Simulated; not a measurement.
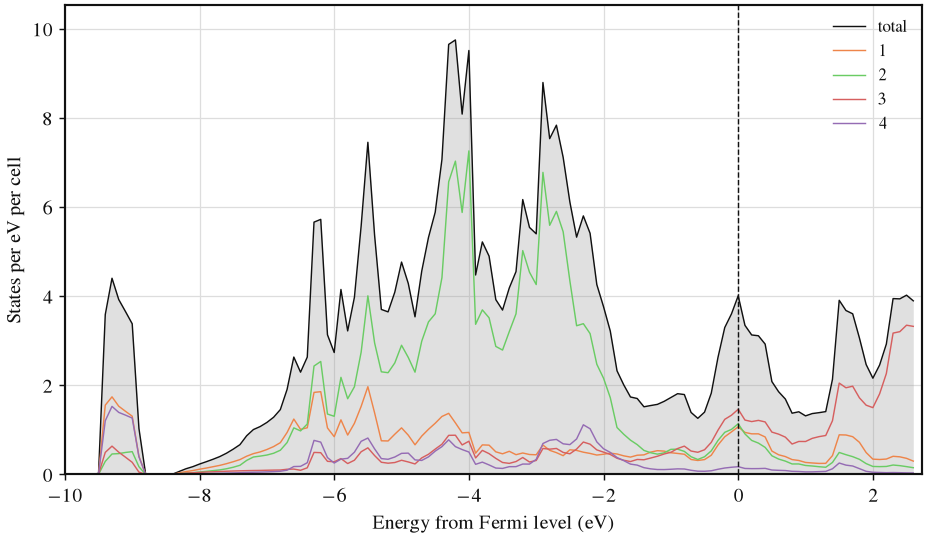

Density of states. Energies are counted from the Fermi level. The partial curves are projected on Löwdin-orthogonalised atomic shells.

Structure: ThB$_{2}$Pd$_{2}$C, space group I4/mmm, 6 atoms in the cell, ThB2Pd2C type; a = 6.04 Å, b = 6.04 Å, c = 6.04 Å, α = 142.85°, β = 142.85°, γ = 53.55°.

Level of theory: DFT PBE+U by linear response, scalar-relativistic, plane waves, PAW, no spin polarisation, 10×10×10 k mesh, 420 eV cutoff, Gaussian smearing of 0.05 eV.

The numbered curves are projections. Which is which? The candidates: B, C, Pd, Th.

Answer. 1 is B; 2 is Pd; 3 is Th; 4 is C.

What is the density of states at the Fermi level?

Answer. It is a metal. The density of states at the Fermi level is about 3.5 per eV and cell (mean within 0.25 eV), or 0.58 per atom.

Spin-orbit coupling is left out, which matters for Th.

The run behind this (6 atoms in its input) took 74 s (wall time) on 8 threads of Arm Neoverse V2, with a peak memory of 1.9 GiB. The host was shared, so the time is rough. The program was a development build.
